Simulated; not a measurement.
Ti₃Al₁₁GaH₃C: single-point calculation

The run: single-point calculation of Ti₃Al₁₁GaH₃C (slab, 19 atoms in the cell). Method and program: DFT, PBE, dispersion d4, plane waves, PAW, no spin polarisation.

The structure derives from a Materials Project entry. Figures and captions count atoms from 1; the log counts them from 0 in places.

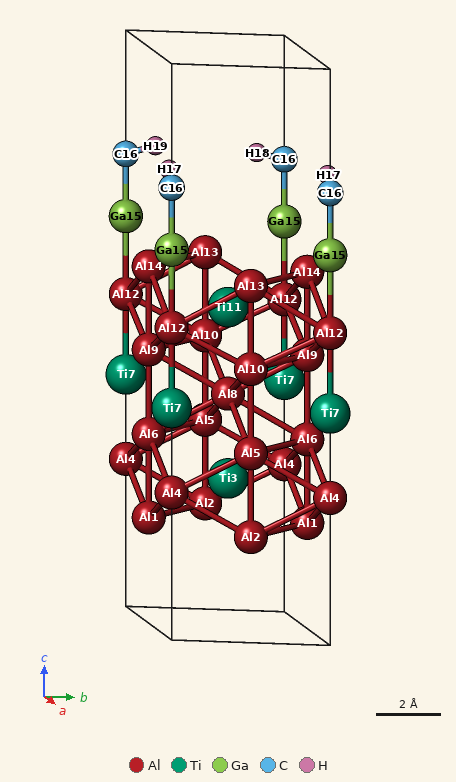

Figure 1. The input geometry (ball-and-stick view of the cell of the calculation, with the vacuum cut short, seen slightly off an axis; atoms are numbered from 1 in the order of the input). An atom can appear more than once, as a periodic image.

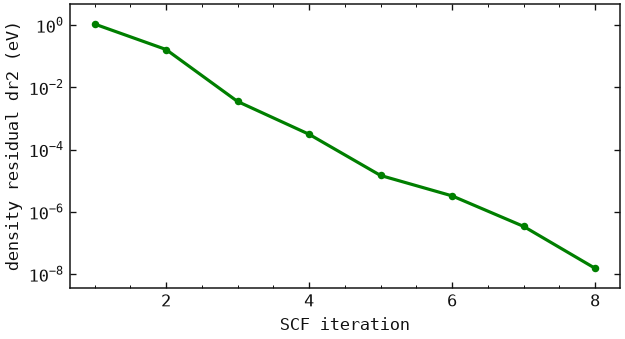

Figure 2. Convergence of the self-consistent field: density residual dr2 against the SCF iteration. The residual falls at every step.

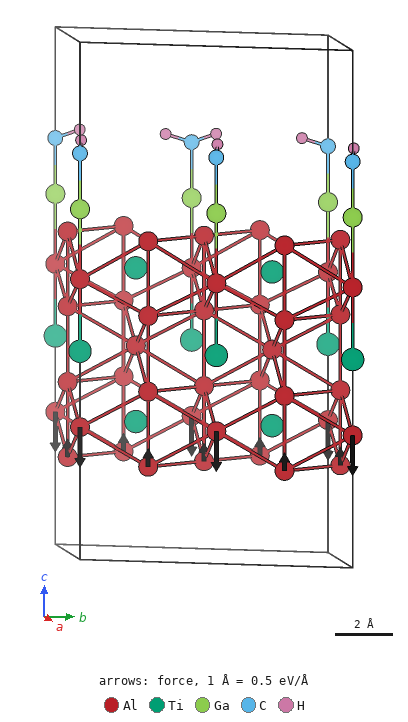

Figure 3. Forces on the atoms as black arrows (ball-and-stick view of the 1 × 2 repeat of the cell, with the vacuum cut short, seen slightly off an axis); the smallest are left out. The largest act on Al4 (0.73 eV/Å); Al1, Al2 (0.33 eV/Å). Atoms are counted from 1 in the order of the input and aren't labelled in the picture. The geometry is not a stationary point of this energy.

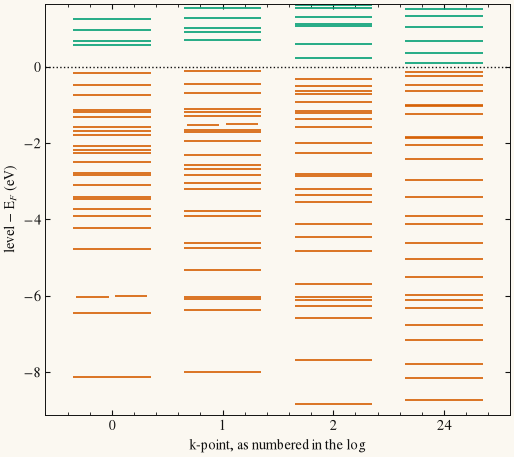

Figure 4. Kohn–Sham levels near the Fermi level (dotted) at the few k-points that the log prints; levels within 0.02 eV of each other stand side by side. The system is metallic on the full mesh.

These pictures come from the run below.

Input file
```yaml
crystal:
  lattice:
    - [5.0246414113, 0.0, 0.0]
    - [2.159053472, 4.5371256779, 0.0]
    - [0.0, 0.0, 29.4091399322]
  atoms:
    - { symbol: Al, position: [0.5, 0.0, 0.2890257933] }
    - { symbol: Al, position: [0.0, 0.5, 0.2890257933] }
    - { symbol: Ti, position: [0.5, 0.5, 0.3346433573] }
    - { symbol: Al, position: [0.0, 0.0, 0.3346433573] }
    - { symbol: Al, position: [0.0, 0.5, 0.3802609212] }
    - { symbol: Al, position: [0.5, 0.0, 0.3802609212] }
    - { symbol: Ti, position: [-4.36508e-05, 1.88352e-05, 0.4268931542] }
    - { symbol: Al, position: [0.4999660733, 0.5000146165, 0.427122527] }
    - { symbol: Al, position: [0.4999762394, 2.0503e-06, 0.4723231206] }
    - { symbol: Al, position: [2.05627e-05, 0.5000101585, 0.472323116] }
    - { symbol: Ti, position: [0.500001775, 0.4998866877, 0.5215568372] }
    - { symbol: Al, position: [-4.11892e-05, -8.60431e-05, 0.5145755671] }
    - { symbol: Al, position: [-0.0001669466, 0.5002802718, 0.5630819383] }
    - { symbol: Al, position: [0.4997864581, -4.75482e-05, 0.5630813371] }
    - { symbol: Ga, position: [-3.22623e-05, 0.0001557091, 0.5996037673] }
    - { symbol: C, position: [0.0004289228, -0.0002658447, 0.667481416] }
    - { symbol: H, position: [-0.2219037066, 0.0482795384, 0.6796314992] }
    - { symbol: H, position: [0.1560392583, -0.2192342628, 0.679220046] }
    - { symbol: H, position: [0.0682109463, 0.1668818793, 0.6798950358] }
basis:
  ecutwfc: 420
kpoints:
  mp_grid: { grid: [7, 7, 1] }
hamiltonian:
  xc: pbe
  dispersion: d4
scf:
  occupations: { method: gaussian, width: 0.1 }
  n_extra_bands: 8
output:
  forces: true
  eigenvalues: true
efield:
  axis: 3
  dipole_correction: true
  ramp_width: 0.04
```

Launched with:
```bash
dft run input.yaml --threads 2 --pin off --max-ram 5120MiB --backend cpu --events-out ev --progress --plain --runs-dir out
```

Output
```
scf.n_extra_bands = 8 over 45 filled bands (N_el = 89.0): the run solves 53 bands
Engine: dft, x86_64-unknown-linux-gnu
Pseudopotentials: kind: paw
Pseudopotential: Al, paw, valence charge 3, recommended cutoff 420 eV (normal), Al.paw
Pseudopotential: Ti, paw, valence charge 12, recommended cutoff 420 eV (normal), Ti.paw
Pseudopotential: Ga, paw, valence charge 13, recommended cutoff 420 eV (normal), Ga.paw
Pseudopotential: C, paw, valence charge 4, recommended cutoff 420 eV (normal), C.paw
Pseudopotential: H, paw, valence charge 1, recommended cutoff 420 eV (normal), H.paw
Functional definition: PBE
  parameter kappa = 0.804
  parameter beta = 0.06672455060314922
  exchange = pbe_x(kappa = kappa, mu = beta*pi^2/3)
  correlation = pbe_c(beta = beta)
Crystal: 19 atoms, lattice volume = 670.453 Å³
Basis set: ecut = 420 eV, 13085 PW (Γ), exchange–correlation on 72×72×400 points (8 copies of the dense FFT grid, shifted against one another)
Bands: 53, of which v1, the nominal top of the filled ones, is band 45 counted from 1 (44 counted from 0)
Symmetry: 1 space group operations
Space group: P1 (ITA 1), of the structure as read, at distance tolerance 8.8e-5 Å
k-points: 25 of 49 (time reversal used)
Non-local potential: Al, projectors of the file, l = 0: 2, l = 1: 2, l = 2: 1
Non-local potential: Ti, projectors of the file, l = 0: 3, l = 1: 2, l = 2: 3, l = 3: 1
Non-local potential: Ga, projectors of the file, l = 0: 2, l = 1: 2, l = 2: 3, l = 3: 1
Non-local potential: C, projectors of the file, l = 0: 2, l = 1: 2, l = 2: 1
Non-local potential: H, projectors of the file, l = 0: 2, l = 1: 1
PAW form: soft (Blöchl's): semilocal exchange-correlation on the pseudo side does not see the compensation charge
PAW one-centre angular grid: Al, 110 points (default); XC on 64 Gauss nodes
PAW one-centre angular grid: Ti, 590 points (default); XC on 64 Gauss nodes
PAW one-centre angular grid: Ga, 590 points (default); XC on 64 Gauss nodes
PAW one-centre angular grid: C, 110 points (default); XC on 64 Gauss nodes
PAW one-centre angular grid: H, 110 points (default); XC on 64 Gauss nodes
Initial density: superposition of atomic densities (neutral atoms: chi_scale 0, normalization atom), corrected by the library's trained network
Initial wavefunctions: pseudopotential atomic-orbital guess
Functional: x = pbe(κ = 0.804, μ = 0.2195149727645171), c = pbe(β = 0.06672455060314922)
SCF iter   1: F=—  HF=-17499.445578 eV  |F-HF|=—  |Δ(HF+E_count)|=         —  Δρ=3.13e-3  dr2=1.08e0  ethr=1.77e-3  p=-0.012 e·Å  D=-3.31e-3 V/Å  ΔV_dip=0.10 eV  dr2_dipole=4.53e-1  V_vac-E_F(+/−)=4.28/4.18 eV  ⟨swp⟩=8.8  Hψ=6924  notcnv=0
efield: sawtooth ramp at fractional position 0.9645 (placed from the atoms, in the widest stretch of the axis that holds none; the zero of the levels goes with the place), width 0.0400; the density the first Hamiltonian is built on has a dipole p = -0.012 e·Å; the dipole correction subtracts the counter field D = -3.31e-3 V/Å, which shifts the + side's vacuum level by +0.10 eV against the − side's; the planar-averaged density in the ramp window peaks in size at 4.1e-6 e/Å³
preconditioner: auto → LDOS  [metal: Δε(μ)=0.025 eV  Ē_g=6.841 eV  σ=0.100 eV  W_gap=0.14  n_scr=92 (ndim 8)  ℏωp=11.6 eV  f_vac=0.528  D(μ)=5.67/eV (n_scr^D=10)  β→1.0]
SCF iter   2: F=—  HF=-17499.421120 eV  |F-HF|=—  |Δ(HF+E_count)|=   2.45e-2  Δρ=1.56e-3  dr2=1.64e-1  ethr=1.21e-3  p=0.095 e·Å  D=2.55e-2 V/Å  ΔV_dip=-0.75 eV  dr2_dipole=6.18e-2  V_vac-E_F(+/−)=3.39/4.14 eV  ⟨swp⟩=2.0  Hψ=1618  notcnv=0  defer=50
SCF iter   3: F=—  HF=-17499.413799 eV  |F-HF|=—  |Δ(HF+E_count)|=   7.32e-3  Δρ=4.14e-4  dr2=3.51e-3  ethr=1.84e-4  p=0.052 e·Å  D=1.41e-2 V/Å  ΔV_dip=-0.41 eV  dr2_dipole=1.36e-3  V_vac-E_F(+/−)=3.70/4.12 eV  ⟨swp⟩=2.0  Hψ=1530  notcnv=0  defer=59
SCF iter   4: F=—  HF=-17499.413783 eV  |F-HF|=—  |Δ(HF+E_count)|=   1.60e-5  Δρ=1.75e-4  dr2=3.10e-4  ethr=3.95e-6  p=0.059 e·Å  D=1.59e-2 V/Å  ΔV_dip=-0.47 eV  dr2_dipole=1.27e-5  V_vac-E_F(+/−)=3.65/4.12 eV  ⟨swp⟩=2.2  Hψ=2267  notcnv=0  defer=33
SCF iter   5: F=—  HF=-17499.413754 eV  |F-HF|=—  |Δ(HF+E_count)|=   2.87e-5  Δρ=4.55e-5  dr2=1.47e-5  ethr=3.49e-7  p=0.058 e·Å  D=1.57e-2 V/Å  ΔV_dip=-0.46 eV  dr2_dipole=5.60e-8  V_vac-E_F(+/−)=3.66/4.12 eV  ⟨swp⟩=2.2  Hψ=2073  notcnv=0  defer=33
SCF iter   6: F=—  HF=-17499.413503 eV  |F-HF|=—  |Δ(HF+E_count)|=   2.52e-4  Δρ=1.81e-5  dr2=3.25e-6  ethr=1.65e-8  p=0.058 e·Å  D=1.57e-2 V/Å  ΔV_dip=-0.46 eV  dr2_dipole=3.83e-8  V_vac-E_F(+/−)=3.66/4.12 eV  ⟨swp⟩=2.7  Hψ=2350  notcnv=0  defer=26
SCF iter   7: F=—  HF=-17499.413503 eV  |F-HF|=—  |Δ(HF+E_count)|=   3.52e-7  Δρ=6.73e-6  dr2=3.40e-7  ethr=3.65e-9  p=0.058 e·Å  D=1.57e-2 V/Å  ΔV_dip=-0.46 eV  dr2_dipole=3.84e-9  V_vac-E_F(+/−)=3.66/4.12 eV  ⟨swp⟩=2.7  Hψ=2117  notcnv=0  defer=26
SCF iter   8: F=-17499.413503 eV  HF=-17499.413503 eV  |F-HF|=1.19e-7  |Δ(HF+E_count)|=   1.81e-7  Δρ=1.66e-6  dr2=1.53e-8  ethr=1.12e-10  p=0.058 e·Å  D=1.57e-2 V/Å  ΔV_dip=-0.46 eV  dr2_dipole=1.16e-10  V_vac-E_F(+/−)=3.66/4.12 eV  ⟨swp⟩=17.5  Hψ=6930  notcnv=0
SCF 1 converged in 8 iterations: F = -17499.413503 eV  dr2 = 1.53e-8
  greatest PAW one-centre occupation: 0.999 electrons in one spin orbital (limit 2), on the Ti atom at site 2 (counted from 0), in its partial waves of l = 0
SCF converged after 8 iterations
Free energy (F): -17499.413503 eV
Harris-Foulkes:  -17499.413503 eV  (|F-HF|=1.19e-7)
Internal energy: -17499.379970 eV  (E = F + TS)
E sigma→0 (E₀):  -17499.396736 eV
Entropy (-TS):   -0.033534 eV (-1.765 meV/atom)
Fermi energy:    1.158849 eV
Dipole field:    D = 0.015753 V/Å  (p = 0.058368 e·Å, saw-weighted, corrected)
Work function:   Φ+ = 3.6566 eV   Φ− = 4.1199 eV
Levels:          The Fermi level and band energies are counted from a zero that moves with the ramp; work functions are not
--- Per-component energies (eV) ---
  E_band       = -1201.312363
  E_kinetic    = 1320.496994
  E_local      = -62729.005432  (includes V_loc(G=0)·N_el)
  E_nonlocal   = 598.636984
  E_hartree    = 30710.048369
  E_xc         = -874.250273
  E_vxc        = -837.208774  (∫ρ·V_xc dr)
  E_paw        = -10375.729039  (= ΣΔE_a)
  E_vpaw       = -974.865302  (= ΣTr[D̂ρ^β])
  E_aug_tail   = -0.003830  (compensation charges beyond the density's cutoff)
  E_efield     = 0.000460  (sawtooth field / dipole correction)
  E_vefield    = 0.537948  (∫n·V_field dr)
  E_ewald      = 23854.726186
  E_disp       = -4.300388  (pairwise vdW)
  E_smearing   = -0.033534  (= −TS)
  E_closure    = 0.000000  (closes the sum)
  Σ components = -17499.413503   (vs F -17499.413503, Δ=0.00e0)
--- Forces (eV/Å), atoms counted from 1 ---
  atom   1  Al     0.00013312    -0.00028869     0.33355537
  atom   2  Al    -0.00018181     0.00011964     0.33357757
  atom   3  Ti    -0.00004120     0.00101095    -0.12338842
  atom   4  Al    -0.00025868     0.00026237    -0.73244610
  atom   5  Al    -0.00045998     0.00016541     0.03935918
  atom   6  Al     0.00061575    -0.00014398     0.03936085
  atom   7  Ti    -0.00015064    -0.00004251     0.02038037
  atom   8  Al     0.00006571     0.00003671     0.00000704
  atom   9  Al    -0.00004212     0.00004647    -0.00076436
  atom  10  Al     0.00002014    -0.00024047    -0.00076141
  atom  11  Ti     0.00053845    -0.00001098     0.05596042
  atom  12  Al     0.00018286    -0.00014391     0.02064636
  atom  13  Al    -0.00022903    -0.00032384     0.01628587
  atom  14  Al     0.00008203     0.00022704     0.01631991
  atom  15  Ga    -0.00094665     0.00250627     0.01771820
  atom  16  C     -0.00207386    -0.00040402    -0.03773471
  atom  17  H      0.01094174    -0.00427512     0.00098270
  atom  18  H      0.00041617     0.00878529     0.00033985
  atom  19  H     -0.00861276    -0.00728726     0.00056785
  max |Σ_I F_I| component: 3.35e-5 eV/Å
--- Band table (eV; the first three rows and the last of 25) ---
  k-point 0: bands = ["-55.4978", "-55.3185", "-55.1730", "-31.9018", "-31.7847", "-31.7427", "-31.7055", "-31.5503", "-31.5474", "-31.5292", "-31.5143", "-31.4379", "-14.0757", "-13.9173", "-13.8917", "-13.8500", "-13.8486", "-11.9271", "-9.0389", "-8.2133", "-6.9608", "-5.2991", "-4.8636", "-4.8572", "-3.6290", "-3.0722", "-2.7468", "-2.5713", "-2.3076", "-2.2655", "-1.9343", "-1.6825", "-1.6155", "-1.3364", "-1.1011", "-1.0188", "-0.9092", "-0.6238", "-0.5141", "-0.4324", "-0.1527", "-0.0198", "0.0309", "0.4248", "0.6852", "1.0041", "1.7163", "1.8233", "2.1228", "2.4041", "2.8920", "2.8991", "2.9622"]
  k-point 1: bands = ["-55.4978", "-55.3185", "-55.1730", "-31.9017", "-31.7850", "-31.7427", "-31.7057", "-31.5505", "-31.5480", "-31.5286", "-31.5148", "-31.4381", "-14.0754", "-13.9169", "-13.8915", "-13.8503", "-13.8490", "-11.9194", "-8.8951", "-8.0762", "-6.8397", "-5.2096", "-4.9145", "-4.8676", "-4.1719", "-3.6025", "-3.4552", "-2.7597", "-2.6163", "-2.0447", "-1.8987", "-1.6803", "-1.5087", "-1.4200", "-1.1435", "-0.7885", "-0.5542", "-0.4961", "-0.3573", "-0.3501", "-0.1370", "-0.0335", "0.0488", "0.4717", "0.7001", "1.0432", "1.8486", "2.0726", "2.1723", "2.4293", "2.6929", "2.8350", "2.9968"]
  k-point 2: bands = ["-55.4978", "-55.3185", "-55.1730", "-31.9017", "-31.7856", "-31.7426", "-31.7060", "-31.5509", "-31.5492", "-31.5274", "-31.5157", "-31.4384", "-14.0747", "-13.9161", "-13.8911", "-13.8511", "-13.8494", "-11.9020", "-8.4761", "-7.6819", "-6.5156", "-5.4270", "-5.1140", "-4.9641", "-4.8750", "-4.5350", "-3.6699", "-3.3084", "-2.9508", "-2.3741", "-2.2056", "-2.0476", "-1.7032", "-1.6649", "-1.1148", "-0.8279", "-0.4149", "-0.2005", "-0.0470", "0.0067", "0.2381", "0.4320", "0.5108", "0.6470", "0.8308", "1.3835", "1.7601", "2.2135", "2.2730", "2.4590", "2.7003", "2.7808", "2.8558"]
  k-point 24: bands = ["-55.4978", "-55.3185", "-55.1730", "-31.9016", "-31.7862", "-31.7426", "-31.7065", "-31.5515", "-31.5501", "-31.5265", "-31.5166", "-31.4389", "-14.0739", "-13.9150", "-13.8908", "-13.8519", "-13.8500", "-11.8827", "-7.5803", "-6.9906", "-6.6335", "-6.0120", "-5.6012", "-5.1527", "-4.9558", "-4.8337", "-4.3457", "-3.8718", "-3.4474", "-2.9643", "-2.7403", "-2.2632", "-1.8051", "-1.2661", "-0.8912", "-0.7108", "-0.6852", "-0.0727", "0.1229", "0.1454", "0.5219", "0.6870", "0.9085", "1.0157", "1.2506", "1.5212", "1.8413", "2.2072", "2.4769", "2.6661", "2.9197", "2.9556", "3.1821"]
```

Results in brief

- outcome: converged
- electrons treated: 89
- free energy: −17499.4135 eV
- Fermi energy: 1.159 eV
- gap on the k-point mesh: none (metallic)
- largest force (length of the vector): 0.732 eV/Å
- hardware: 2 threads of Intel Xeon @ 2.70GHz, 189 GiB of memory available, shared host
- wall time: 56 s (CPU time 1.8 min)
- peak memory: 1.2 GiB

Notes

Settings chosen away from the usual ones: hamiltonian.dispersion set to d4 (from d3bj); scf.n_extra_bands set to 8.
